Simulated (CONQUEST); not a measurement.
## Band-structure run, with input and output: CsBr

- system: CsBr (Immm, 4 atoms in the cell)
- method: Kohn-Sham DFT of a periodic cell, PBEint, PseudoDojo NC LDA, no spin polarisation (CONQUEST 1.3)

The structure derives from a Materials Project entry. It belongs to a series of runs on one base structure; here: edges of the box strained at random at fixed volume.

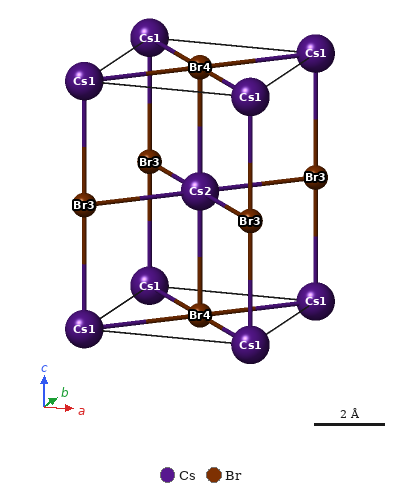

*The input geometry (ball-and-stick view of the cell of the calculation, set on other vectors, seen slightly off an axis; atoms are numbered from 1 in the order of the input).*

Input file
```
IO.Title CsBr
IO.Coordinates coords.dat
IO.FractionalAtomicCoords F
IO.Iprint 2
IO.Iprint_init 1
General.NumberOfSpecies 2
General.PseudopotentialType hamann
General.DistanceUnits A
General.FunctionalType -60062
General.DifferentFunctional T
AtomMove.TypeOfRun static
AtomMove.FullStress T
Grid.GridCutoff 80
DM.SolutionMethod diagon
Diag.MPMesh F
Diag.kT 0.00099223
minE.SCTolerance 1e-6
SC.MaxIters 100
minE.SelfConsistent F
General.LoadRho T
Diag.KspaceLines T
Diag.NumKptLines 12
Diag.NumKpts 8
IO.writeDOS T
%block ChemicalSpeciesLabel
1 132.910 Cs
2 79.900 Br
%endblock
%block Diag.KpointLines
0.000000 0.000000 0.000000
0.000000 -0.500000 0.000000
0.000000 -0.500000 0.000000
-0.500000 -0.500000 0.000000
-0.500000 -0.500000 0.000000
-0.500000 0.000000 0.000000
-0.500000 0.000000 0.000000
0.000000 0.000000 0.000000
0.000000 0.000000 0.000000
0.000000 0.000000 -0.500000
0.000000 0.000000 -0.500000
0.000000 -0.500000 -0.500000
0.000000 -0.500000 -0.500000
-0.500000 -0.500000 -0.500000
-0.500000 -0.500000 -0.500000
-0.500000 0.000000 -0.500000
-0.500000 0.000000 -0.500000
0.000000 0.000000 -0.500000
-0.500000 0.000000 0.000000
-0.500000 0.000000 -0.500000
0.000000 -0.500000 -0.500000
0.000000 -0.500000 0.000000
-0.500000 -0.500000 0.000000
-0.500000 -0.500000 -0.500000
%endblock
```

Command:
```bash
Conquest (self-consistent run, then this one in the same folder)
```

What the program printed
```
Simulation cell dimensions:     5.2782 A  x     5.0771 A  x     7.3243 A

      Atomic coordinates (A )
         Atom         X         Y         Z  Species
            1    0.0000    0.0000    0.0000        1
            2    4.9872    4.7972    6.9204        1
            3    0.0000    0.0000    6.9204        2
            4    4.9872    4.7972    0.0000        2
    Using
        This calculation includes non-local pseudopotentials,
         with a maximum core radius of     12.36898661

    Job title: CsBr
    Job to be run: static calculation

    Ground state search:
      Support functions represented with PAO basis
      1:1 PAO to SF mapping
      Non-spin-polarised electrons
      Solving for the K matrix using diagonalisation
      Using Fermi-Dirac smearing

    Integration grid size:     48 x   40 x   60

    Integration grid spacing:  0.110 A  x 0.127 A  x 0.122 A

    Number of species:  2
    --------------------------------------------------------
    |   #  mass (au)  Charge (e)  SF Rad (A )  NSF  Label  |
    --------------------------------------------------------
    |   1    132.910       9.000        6.727    5  Cs     |
    |   2     79.900       7.000        3.300    4  Br     |
    --------------------------------------------------------

    LibXC version:  6. 2. 2
    Using the GGA functional PBE for hybrid interfaces
    Using the GGA functional PBE for hybrid interfaces

           radial cut-off to be used is taken to be max PAO cut-off radius for this species:   12.368987

           greatest ang. mom. for making density from PAOs:  1

           radial cut-off to be used is taken to be max PAO cut-off radius for this species:    5.896272

           greatest ang. mom. for making density from PAOs:  1
    Minimum blocs/proc is     1800. Maximum blocs/proc is     1800
    set_atom_dens: In set_atomic_density, electrons :      32.000000000000
 matrix_size & matrix_size_padH =           18          18

    Screened ion int: energy:     -54.643520167363 Ha

          Harris-Foulkes Energy            :       -78.614971375567379 Ha
          (TS=0 as O(N) or entropic contribution is negligible)
          DFT Total Energy                 :       -78.587651611334579 Ha
          Total number of electrons        :        32.000029083336187
      | Number of electrons      =        32.000029
      |* band energy as 2Tr[K.H] =       -15.541490549125886 Ha
      |  screened ion-ion energy =       -54.643520167362873 Ha
      |  Ha correction           =        -0.992096179742762 Ha
      |  XC correction           =        -7.437864479335853 Ha
      |* Harris-Foulkes energy   =       -78.614971375567379 Ha
      |* DFT total energy        =       -78.587651611334579 Ha
      |  estimated accuracy      =        -0.027319764232800 Ha
    get_E_and_F: Change in energy during last step of electronic optimisation:  0.00000E+00

    BIBLIOGRAPHY: Please consider citing the following references in the conquest.bib file

    CONQUEST:         Bowler2002pt, Miyazaki2004, Nakata2020
    Basis:            Bowler2019
    DM:               Bowler:2006xr
    Pseudopotentials: Hamann2013, Bowler2019
    XC references from LibXC:

    Warnings written to file Conquest_warnings; please check
```

Results in brief

| quantity | value |
| --- | --- |
| outcome | converged |
| space group (tolerance 0.01 Å) | Immm (71) |
| electrons treated | 32 |
| Fermi energy of the self-consistent step | −4.363 eV |
| gap on the band path | 3.45 eV |
| hardware | 1 thread of Intel Xeon (Sapphire Rapids), 64 GiB of memory available, shared host |
| wall time | 3.5 s |
| peak memory | 0.22 GiB |

Remarks

Further notes kept with the run: read_and_write: Functional in input file differs to pseudopotential but proceeding: -60062 -1012. Points of doubt noted for this run: output prints bohr positions as angstrom; potential of other functional; small atomic basis.
